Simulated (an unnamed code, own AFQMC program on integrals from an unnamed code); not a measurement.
# GaH₃Se (singlet): quantum Monte Carlo beside coupled cluster at distance Ga1–Se2 = 7.888 Å, cc-pVDZ

How near does AFQMC come to the top of the ladder for GaH₃Se (singlet)?

Method: cc-pVDZ, frozen cores; program: unnamed code, Gaussian basis, and an in-house AFQMC program on its integrals; all values are calculated.

The runs, in order: PBE (unrestricted); r2SCAN (unrestricted); PBE0 (unrestricted); B3LYP (unrestricted); wB97M-V (unrestricted); B2PLYP (unrestricted); CCSD(T) on RHF; CCSDT(Q) on RHF; Phaseless AFQMC, CISD trial on RHF; Phaseless AFQMC, single-determinant trial on RHF; UHF; CCSD(T) on UHF; CCSDT(Q) on UHF; Phaseless AFQMC, CISD trial on UHF; Phaseless AFQMC, single-determinant trial on UHF.

2 further runs of the same task are left out: 2 that didn't finish.

### Step 1. The geometry

The geometry derives from a PBE0/def2-TZVP stationary point (not a proven minimum). One bond is set to the value named and the two fragments are kept rigid. No spin-orbit coupling is included. The filled d shell of Ga, Se may be among the frozen orbitals whatever the setting's name suggests; the logs give the count.

5 atoms, charge 0, spin multiplicity 1.

Atoms are counted from 1 here; the program's logs count them from 0.

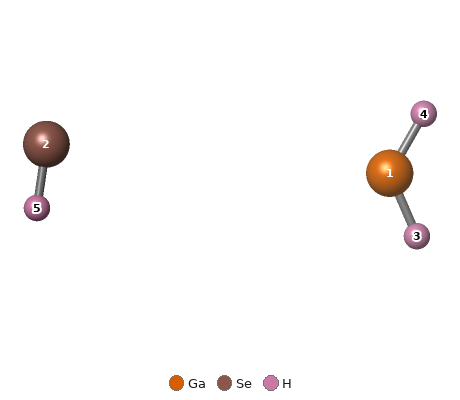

The structure; gallium orange, selenium brown, hydrogen pink; atoms are numbered from 1 in the order of the file.

Geometry (Å):

```mol
GaH3Se
  3D, bonds by distance, orders not assigned

  5  3  0  0  0  0  0  0  0  0999 V2000
    0.0000   -0.2279    2.8979 Ga  0  0
    0.0000   -0.3836   -4.9885 Se  0  0
    0.0000    1.1591    3.6125 H   0  0
    0.0000   -1.6271    3.5884 H   0  0
    0.0000    1.0796   -5.1103 H   0  0
  1  3  8  0
  1  4  8  0
  2  5  8  0
M  END
```

### Step 2. PBE (unrestricted)

File in.yaml:

```yaml
crystal:
  periodic: [false, false, false]
  atoms:
    - {symbol: Ga, position_ang: [0.000000, -0.227919, 2.897936]}
    - {symbol: Se, position_ang: [0.000000, -0.383620, -4.988527]}
    - {symbol: H, position_ang: [0.000000, 1.159057, 3.612481]}
    - {symbol: H, position_ang: [0.000000, -1.627093, 3.588406]}
    - {symbol: H, position_ang: [0.000000, 1.079576, -5.110297]}
basis:
  gaussian: {orbitals: cc-pVDZ}
magnetization: {spin_polarized: true, initial_magnetization: 0}
hamiltonian: {xc: {name: PBE}}
output: {orbitals: {seedname: orbitals}}
```

Run with:

```bash
$ dft run in.yaml --threads 1 --pin off --events-out ev --progress --plain --max-ram 1382MiB
```

The program printed:

```text
Functional definition: PBE
  name "PBE"
  cite "Perdew, Burke & Ernzerhof, Phys. Rev. Lett. 77, 3865 (1996) doi:10.1103/PhysRevLett.77.3865"
  parent pbe
  parameter kappa = 0.804
  parameter beta = 0.06672455060314922
  exchange = pbe_x(kappa = kappa, mu = beta*pi^2/3)
  correlation = pbe_c(beta = beta)
777 factors; integrals over basis functions are off by at most 8.7e-4 eV
mean field evaluation 1: about -117746.5826 eV, gradient 2.0e1 eV
mean field evaluation 2: about -117530.6885 eV, gradient 7.0e1 eV
mean field evaluation 4: about -117748.3186 eV, gradient 1.2e1 eV
mean field evaluation 8: about -117748.6994 eV, gradient 1.0e1 eV
mean field evaluation 16: about -117753.2942 eV, gradient 1.7e-5 eV
mean field evaluation 32: about -117753.8188 eV, gradient 3.2e-1 eV
mean field evaluation 64: about -117753.8201 eV, gradient 1.0e-2 eV
mean field evaluation 96: about -117752.9842 eV, gradient 5.1e0 eV
mean field evaluation 128: about -117753.7400 eV, gradient 7.8e-1 eV
mean field evaluation 160: about -117753.7163 eV, gradient 1.1e0 eV
mean field evaluation 192: about -117753.6552 eV, gradient 3.5e0 eV
mean field evaluation 224: about -117753.8197 eV, gradient 4.6e-3 eV
mean field evaluation 256: about -117753.8166 eV, gradient 6.6e-2 eV
mean field evaluation 288: about -117753.4588 eV, gradient 3.6e0 eV
mean field -117753.82013615 eV, -4327.3730735975 hartree, gradient 2.5e-6 eV, S^2 0.898953; 16 other end points of the search recorded, 0 dependent functions left out
reference -117753.82018654 eV, -4327.3730754492 hartree; 34, 34 occupied and 35, 35 virtual orbitals, 777 factors
Total energy: -117753.82018654 eV, -4327.3730754492 hartree
```

Wall time 61 s (1 thread of Arm Neoverse N1, shared host).

From the report: ⟨S²⟩ of the determinant 0.899 (pure singlet: 0.00). The determinant is far from a pure spin state, so its energy mixes those of several spin states (harmless only where they are near-degenerate, as at dissociation).

### Step 3. r2SCAN (unrestricted)

Changes to in.yaml since step 2:

```diff
@@ -11,3 +11,2 @@
 magnetization: {spin_polarized: true, initial_magnetization: 0}
-hamiltonian: {xc: {name: PBE}}
-output: {orbitals: {seedname: orbitals}}
+hamiltonian: {xc: {name: r2SCAN}}
```

The command is unchanged.

The program printed, cut to the lines that bear on the results:

```text
Functional definition: r2SCAN
  name "r2SCAN"
  cite "Furness, Kaplan, Ning, Perdew & Sun, J. Phys. Chem. Lett. 11, 8208 (2020) doi:10.1021/acs.jpclett.0c02405"
  cite "Furness, Kaplan, Ning, Perdew & Sun, J. Phys. Chem. Lett. 11, 9248 (2020) doi:10.1021/acs.jpclett.0c03077"
  parent r2scan
[...]
777 factors; integrals over basis functions are off by at most 8.7e-4 eV
[...]
mean field -117771.09542534 eV, -4328.0079287657 hartree, gradient 5.0e-6 eV, S^2 0.965413; 11 other end points of the search recorded, 0 dependent functions left out
reference -117771.09544373 eV, -4328.0079294415 hartree; 34, 34 occupied and 35, 35 virtual orbitals, 777 factors
Total energy: -117771.09544373 eV, -4328.0079294415 hartree
```

It took 2.3 min on 1 thread of Arm Neoverse N1, shared host.

From the report: ⟨S²⟩ of the determinant 0.965 (pure singlet: 0.00). The determinant is far from a pure spin state, so its energy mixes those of several spin states (harmless only where they are near-degenerate, as at dissociation).

### Step 4. PBE0 (unrestricted)

Changes to in.yaml since step 3:

```diff
@@ -11,2 +11,3 @@
 magnetization: {spin_polarized: true, initial_magnetization: 0}
-hamiltonian: {xc: {name: r2SCAN}}
+hamiltonian: {xc: {name: PBE0}}
+output: {orbitals: {seedname: orbitals}}
```

The command is unchanged.

The program printed, cut to the lines that bear on the results:

```text
Functional definition: PBE0
  name "PBE0"
  cite "Adamo & Barone, J. Chem. Phys. 110, 6158 (1999) doi:10.1063/1.478522"
  cite "Perdew, Burke & Ernzerhof, Phys. Rev. Lett. 77, 3865 (1996) doi:10.1103/PhysRevLett.77.3865"
  parent pbe
[...]
777 factors; integrals over basis functions are off by at most 8.7e-4 eV
[...]
mean field -117757.14542144 eV, -4327.4952755781 hartree, gradient 4.2e-6 eV, S^2 1.004240; 8 other end points of the search recorded, 0 dependent functions left out
reference -117757.14545953 eV, -4327.4952769778 hartree; 34, 34 occupied and 35, 35 virtual orbitals, 777 factors
Total energy: -117757.14545953 eV, -4327.4952769778 hartree
```

It took 28 s on 1 thread of Arm Neoverse N1, shared host.

From the report: ⟨S²⟩ of the determinant 1.004 (pure singlet: 0.00). The determinant is far from a pure spin state, so its energy mixes those of several spin states (harmless only where they are near-degenerate, as at dissociation).

### Step 5. B3LYP (unrestricted)

Changes to in.yaml since step 4:

```diff
@@ -11,3 +11,2 @@
 magnetization: {spin_polarized: true, initial_magnetization: 0}
-hamiltonian: {xc: {name: PBE0}}
-output: {orbitals: {seedname: orbitals}}
+hamiltonian: {xc: {name: B3LYP}}
```

The command is unchanged.

The program printed, cut to the lines that bear on the results:

```text
Functional definition: B3LYP
  name "B3LYP"
  cite "Stephens, Devlin, Chabalowski & Frisch, J. Phys. Chem. 98, 11623 (1994) doi:10.1021/j100096a001"
  cite "Becke, Phys. Rev. A 38, 3098 (1988) doi:10.1103/PhysRevA.38.3098"
  cite "Lee, Yang & Parr, Phys. Rev. B 37, 785 (1988) doi:10.1103/PhysRevB.37.785"
  cite "Vosko, Wilk & Nusair, Can. J. Phys. 58, 1200 (1980) doi:10.1139/p80-159"
[...]
777 factors; integrals over basis functions are off by at most 8.7e-4 eV
[...]
mean field -117774.40978681 eV, -4328.1297293030 hartree, gradient 6.7e-6 eV, S^2 1.000824; 8 other end points of the search recorded, 0 dependent functions left out
reference -117774.41010628 eV, -4328.1297410435 hartree; 34, 34 occupied and 35, 35 virtual orbitals, 777 factors
Total energy: -117774.41010628 eV, -4328.1297410435 hartree
```

Run time: 35 s. Hardware: 1 thread of Arm Neoverse N1, shared host.

From the report: ⟨S²⟩ of the determinant 1.001 (pure singlet: 0.00). The determinant is far from a pure spin state, so its energy mixes those of several spin states (harmless only where they are near-degenerate, as at dissociation).

### Step 6. wB97M-V (unrestricted)

Changes to in.yaml since step 5:

```diff
@@ -11,2 +11,3 @@
 magnetization: {spin_polarized: true, initial_magnetization: 0}
-hamiltonian: {xc: {name: B3LYP}}
+hamiltonian: {xc: {name: wB97M-V}}
+output: {orbitals: {seedname: orbitals}}
```

The command is unchanged.

The program printed, cut to the lines that bear on the results:

```text
Functional definition: wB97M-V
  name "wB97M-V"
  cite "Mardirossian & Head-Gordon, J. Chem. Phys. 144, 214110 (2016) doi:10.1063/1.4952647"
  cite "Becke, J. Chem. Phys. 107, 8554 (1997) doi:10.1063/1.475007"
  cite "Vydrov & Van Voorhis, J. Chem. Phys. 133, 244103 (2010) doi:10.1063/1.3521275"
  # Of w^i u^j: cxij and so on, Table III.
[...]
  gx(w, u) = 1 - cx + cx01*u + cx10*w
  gss(w, u) = css00 + css04*u^4 + css10*w + css20*w^2 + css43*w^4*u^3
  gos(w, u) = cos00 + cos10*w + (cos20 + cos21*u)*w^2 + (cos60 + cos61*u)*w^6
[...]
      + integral(e_c_pw_mod_opposite_spin*gos(b97_w_opposite, b97_u_opposite)) + vv10(b, c)
777 factors; integrals over basis functions are off by at most 8.7e-4 eV
211 factors; integrals over basis functions are off by at most 9.8e-6 eV
[...]
mean field -117765.01066438 eV, -4327.7843179246 hartree, gradient 8.6e-6 eV, S^2 1.003452; 7 other end points of the search recorded, 0 dependent functions left out
reference -117765.01072106 eV, -4327.7843200076 hartree; 34, 34 occupied and 35, 35 virtual orbitals, 777 factors
Total energy: -117765.01072106 eV, -4327.7843200076 hartree
```

Run time: 1.8 min. Hardware: 1 thread of Arm Neoverse N1, shared host; peak memory 0.38 GiB.

From the report: ⟨S²⟩ of the determinant 1.003 (pure singlet: 0.00). The determinant is far from a pure spin state, so its energy mixes those of several spin states (harmless only where they are near-degenerate, as at dissociation).

### Step 7. B2PLYP (unrestricted)

Changes to in.yaml since step 6:

```diff
@@ -11,3 +11,3 @@
 magnetization: {spin_polarized: true, initial_magnetization: 0}
-hamiltonian: {xc: {name: wB97M-V}}
-output: {orbitals: {seedname: orbitals}}
+hamiltonian: {xc: {name: B2PLYP}}
+correlation: {electrons: outside_noble_gas}
```

The command is unchanged.

The program printed, cut to the lines that bear on the results:

```text
Functional definition: B2PLYP
  name "B2PLYP"
  cite "Grimme, J. Chem. Phys. 124, 034108 (2006) doi:10.1063/1.2148954"
  cite "Becke, Phys. Rev. A 38, 3098 (1988) doi:10.1103/PhysRevA.38.3098"
  cite "Lee, Yang & Parr, Phys. Rev. B 37, 785 (1988) doi:10.1103/PhysRevB.37.785"
[...]
777 factors; integrals over basis functions are off by at most 8.7e-4 eV
[...]
mean field -117747.35444779 eV, -4327.1354639330 hartree, gradient 5.9e-10 eV, S^2 1.006465; 4 other end points of the search recorded, 0 dependent functions left out
28 core orbitals not correlated: weight in the atoms' cores, before any rotation towards them, 0.998 or more for the frozen orbitals, at most 0.002 for the correlated occupied ones
reference -117747.35465034 eV, -4327.1354713765 hartree; 6, 6 occupied and 35, 35 virtual orbitals, 777 factors
second order -5.19639722 eV of doubles, -0.00000000 eV of singles
Total energy: -117748.75767759 eV, -4327.1870316769 hartree
```

Run time: 31 s. Hardware: 1 thread of Arm Neoverse N1, shared host; peak memory 0.25 GiB.

From the report: ⟨S²⟩ of the determinant 1.006 (pure singlet: 0.00). The determinant is far from a pure spin state, so its energy mixes those of several spin states (harmless only where they are near-degenerate, as at dissociation).

### Step 8. CCSD(T) on RHF

Changes to in.yaml since step 7:

```diff
@@ -10,4 +10,3 @@
   gaussian: {orbitals: cc-pVDZ}
-magnetization: {spin_polarized: true, initial_magnetization: 0}
-hamiltonian: {xc: {name: B2PLYP}}
-correlation: {electrons: outside_noble_gas}
+magnetization: {spin_polarized: false}
+correlation: {method: ccsd_t, electrons: outside_noble_gas, hamiltonian_folder: ham}
```

The command is unchanged.

The program printed, cut to the lines that bear on the results:

```text
Functional definition: HF
  name "HF"
  cite "Fock, Z. Phys. 61, 126 (1930) doi:10.1007/BF01340294"
  parent pbe
[...]
777 factors; integrals over basis functions are off by at most 8.7e-4 eV
[...]
mean field -117677.45889052 eV, -4324.5668495802 hartree, gradient 3.7e-6 eV, S^2 0.000000; 3 other end points of the search recorded, 0 dependent functions left out; unrestricted orbitals would lower it
unrestricted determinant -117681.17731837 eV, -4324.7034992832 hartree, S^2 1.0119
28 core orbitals not correlated: weight in the atoms' cores, before any rotation towards them, 0.999 or more for the frozen orbitals, at most 0.001 for the correlated occupied ones
reference -117677.45889052 eV, -4324.5668495802 hartree; 6, 6 occupied and 35, 35 virtual orbitals, 777 factors
second order -7.65629727 eV of doubles, -0.00000000 eV of singles
cycle   1  -5.96247103 eV  change    -1.5e0 eV  update   1.6e-1
[...]
cycle  22  -8.22455232 eV  change   -4.8e-6 eV  update   7.5e-7
perturbative correction -1.72580946 eV, -0.0634223279 hartree
WARN: the results are in doubt because among natural orbitals full CI differs from the method by +0.146 eV
Total energy: -117687.40925230 eV, -4324.9325186311 hartree
In doubt: among natural orbitals full CI differs from the method by +0.146 eV
```

Wall time 12 s (1 thread of Arm Neoverse N1, shared host).

From the report: correlation -9.9504 eV; T1 0.120; largest double amplitude 0.97. Mind the lines of doubt at the end of the log.

This run also writes the integrals to the folder ham.

### Step 9. CCSDT(Q) on RHF

Changes to in.yaml since step 8:

```diff
@@ -11,2 +11,2 @@
 magnetization: {spin_polarized: false}
-correlation: {method: ccsd_t, electrons: outside_noble_gas, hamiltonian_folder: ham}
+correlation: {method: ccsdt_q, electrons: outside_noble_gas}
```

The command is unchanged.

The program printed, cut to the lines that bear on the results:

```text
Functional definition: HF
  name "HF"
  cite "Fock, Z. Phys. 61, 126 (1930) doi:10.1007/BF01340294"
  parent pbe
[...]
1307 factors; integrals over basis functions are off by at most 1.4e-7 eV
[...]
mean field -117677.45900553 eV, -4324.5668538067 hartree, gradient 7.0e-6 eV, S^2 0.000000; 3 other end points of the search recorded, 0 dependent functions left out; unrestricted orbitals would lower it
unrestricted determinant -117681.17743740 eV, -4324.7035036575 hartree, S^2 1.0119
28 core orbitals not correlated: weight in the atoms' cores, before any rotation towards them, 0.999 or more for the frozen orbitals, at most 0.001 for the correlated occupied ones
reference -117677.45900553 eV, -4324.5668538067 hartree; 6, 6 occupied and 35, 35 virtual orbitals, 1307 factors
second order -7.65635213 eV of doubles, -0.00000000 eV of singles
cycle   1  -5.96250022 eV  change    -1.5e0 eV  update   1.6e-1
[...]
cycle  30  -8.98562403 eV  change   -4.9e-8 eV  update   2.2e-7
perturbative correction -0.11290677 eV, -0.0041492473 hartree
WARN: these amplitudes may be one of several solutions (largest doubles amplitude 1.20, level shift 7.72 eV)
Total energy: -117686.55753633 eV, -4324.9012186464 hartree
```

Run time: 50 s. Hardware: 1 thread of Arm Neoverse N1, shared host; peak memory 0.33 GiB.

From the report: correlation -9.0985 eV; T1 0.135; largest double amplitude 1.20. The report flags that the cluster equations may have other roots.

### Step 10. Phaseless AFQMC, CISD trial on RHF

It reads the integrals that the CCSD(T) run on this determinant wrote.

Run with:

```bash
$ afqmc ham --method phaseless --trial cisd --walkers 60 --populations 1 --least-time 40 --time-step 0.005 --steps-per-block 50 --equilibration-blocks 40 --max-blocks 300 --target-error 0.00084 --factor-cut 1e-05 --seed 7631 --release-times 0.24,0.51,0.99,1.62,2.4 --release-step 0.03 --release-every 4 --taylor-order 6
```

The program printed:

```text
orbitals 41  electrons 6 6  factors 295 of 777
reference energy -4324.56684958 Eh
CCSD correlation -0.30224595 Eh in 18 cycles, weight of the determinant in the CISD state 0.4658
energy of the start -4324.869095 Eh
 block  time / (1/Eh)  mean weight  energy / Eh
     1     0.250  0.9997  -4324.860960
     2     0.500  0.9989  -4324.861667
     3     0.750  1.0001  -4324.862444
     4     1.000  0.9984  -4324.866519
     5     1.250  1.0011  -4324.865562
     6     1.500  0.9997  -4324.868061
     7     1.750  1.0008  -4324.866360
     8     2.000  1.0000  -4324.864027
     9     2.250  0.9994  -4324.864955
    10     2.500  1.0004  -4324.873729
    17     4.250  0.9979  -4324.896494
    25     6.250  1.0014  -4324.874319
    33     8.250  0.9986  -4324.882158
    41    10.250  0.9979  -4324.904101
    49    12.250  1.0002  -4324.864821
    57    14.250  0.9992  -4324.880663
    65    16.250  1.0018  -4324.878894
    73    18.250  1.0003  -4324.874272
    81    20.250  0.9987  -4324.881001
    89    22.250  1.0029  -4324.876764
    97    24.250  1.0007  -4324.896073
   105    26.250  0.9995  -4324.886505
   113    28.250  0.9994  -4324.911223
   121    30.250  0.9981  -4324.891092
   129    32.250  0.9983  -4324.870551
   137    34.250  0.9987  -4324.870440
   145    36.250  1.0003  -4324.888932
   153    38.250  1.0031  -4324.900273
   161    40.250  1.0002  -4324.912594
   169    42.250  0.9995  -4324.892400
   177    44.250  0.9999  -4324.863511
   185    46.250  0.9988  -4324.892329
   193    48.250  1.0017  -4324.862827
   201    50.250  0.9991  -4324.856204
   209    52.250  1.0000  -4324.878406
   217    54.250  1.0010  -4324.866678
   225    56.250  0.9991  -4324.901793
   233    58.250  0.9989  -4324.873567
   241    60.250  0.9982  -4324.913445
   249    62.250  1.0007  -4324.880508
   257    64.250  0.9992  -4324.890895
   265    66.250  0.9989  -4324.864816
   273    68.250  1.0013  -4324.904023
   281    70.250  0.9990  -4324.864376
   289    72.250  0.9980  -4324.872176
   297    74.250  1.0012  -4324.877876
   305    76.250  0.9999  -4324.867922
   313    78.250  0.9987  -4324.854984
   321    80.250  1.0010  -4324.883589
   329    82.250  0.9969  -4324.851516
   337    84.250  1.0020  -4324.867944
blocks merged  error / Eh  count
     1  0.001007  300
     2  0.001166  150
     4  0.001372  75
     8  0.001585  37
    16  0.001683  18
    32  0.001614  9
released: time / (1/Eh)  energy / Eh  error  mean overlap
  0.24  -4324.877980  0.002357  0.9954
  0.51  -4324.881117  0.002336  0.9834
  0.99  -4324.882164  0.001666  0.9973
  1.62  -4324.882963  0.002477  1.0076
  2.40  -4324.882913  0.002477  0.9733
energy -4324.878029 +/- 0.001683 Eh
```

Energy -117685.9265 ± 0.0458 eV. Caveats: constraint bias not in the error; error above the target; large difference.

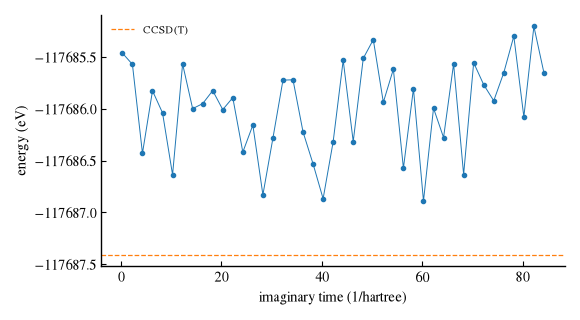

Block energies along the walk.

### Step 11. Phaseless AFQMC, single-determinant trial on RHF

It reads the integrals that the CCSD(T) run on this determinant wrote.

Run with:

```bash
$ afqmc ham --method phaseless --trial hf --walkers 120 --populations 1 --least-time 40 --time-step 0.005 --steps-per-block 20 --equilibration-blocks 160 --max-blocks 600 --target-error 0.00252 --factor-cut 1e-05 --seed 7947 --taylor-order 6
```

The program printed:

```text
orbitals 41  electrons 6 6  factors 295 of 777
reference energy -4324.56684958 Eh
CCSD correlation -0.30224595 Eh in 18 cycles, weight of the determinant in the CISD state 0.4658
energy of the start -4324.566849 Eh
 block  time / (1/Eh)  mean weight  energy / Eh
     1     0.100  1.0011  -4324.605148
     2     0.200  1.0004  -4324.635043
     3     0.300  1.0030  -4324.663659
     4     0.400  1.0011  -4324.683807
     5     0.500  0.9996  -4324.701029
     6     0.600  1.0010  -4324.718350
     7     0.700  1.0003  -4324.722765
     8     0.800  0.9992  -4324.740188
     9     0.900  1.0015  -4324.760735
    10     1.000  0.9992  -4324.776485
    20     2.000  0.9987  -4324.790550
    39     3.900  0.9992  -4324.813123
    58     5.800  1.0029  -4324.967187
    77     7.700  0.9990  -4324.812751
    96     9.600  1.0002  -4324.832164
   115    11.500  1.0005  -4324.825537
   134    13.400  0.9998  -4324.828385
   153    15.300  1.0005  -4324.878830
   172    17.200  0.9998  -4324.837120
   191    19.100  0.9996  -4324.899303
   210    21.000  0.9990  -4324.805389
   229    22.900  0.9999  -4324.826922
   248    24.800  1.0009  -4324.863126
   267    26.700  0.9980  -4324.880484
   286    28.600  1.0015  -4324.812817
   305    30.500  0.9998  -4324.804032
   324    32.400  1.0002  -4324.825265
   343    34.300  1.0002  -4324.862812
   362    36.200  0.9991  -4324.836468
   381    38.100  0.9989  -4324.827802
   400    40.000  0.9994  -4324.836352
   419    41.900  1.0015  -4324.804882
   438    43.800  0.9999  -4324.813988
   457    45.700  1.0005  -4324.833614
   476    47.600  0.9978  -4324.804707
   495    49.500  1.0012  -4324.795987
   514    51.400  0.9981  -4324.822167
   533    53.300  1.0033  -4324.831811
   552    55.200  1.0003  -4324.845816
   571    57.100  0.9982  -4324.833080
   590    59.000  1.0012  -4324.820955
   609    60.900  1.0023  -4324.814066
   628    62.800  0.9975  -4324.824554
   647    64.700  0.9992  -4324.853573
   666    66.600  1.0003  -4324.847222
   685    68.500  0.9985  -4324.811580
   704    70.400  0.9977  -4324.824619
   723    72.300  0.9981  -4324.844209
   742    74.200  0.9987  -4324.835154
blocks merged  error / Eh  count
     1  0.001322  600
     2  0.001738  300
     4  0.002211  150
     8  0.002753  75
    16  0.003377  37
    32  0.003295  18
    64  0.002799  9
energy -4324.835494 +/- 0.003377 Eh
```

Energy -117684.7691 ± 0.0919 eV. Caveats: constraint bias not in the error; large difference.

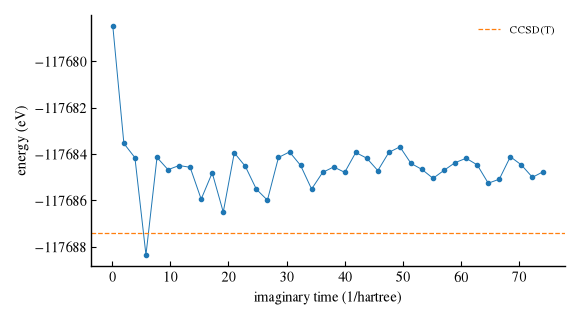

Block energies along the walk.

(Part 1 of 2 ends here.)
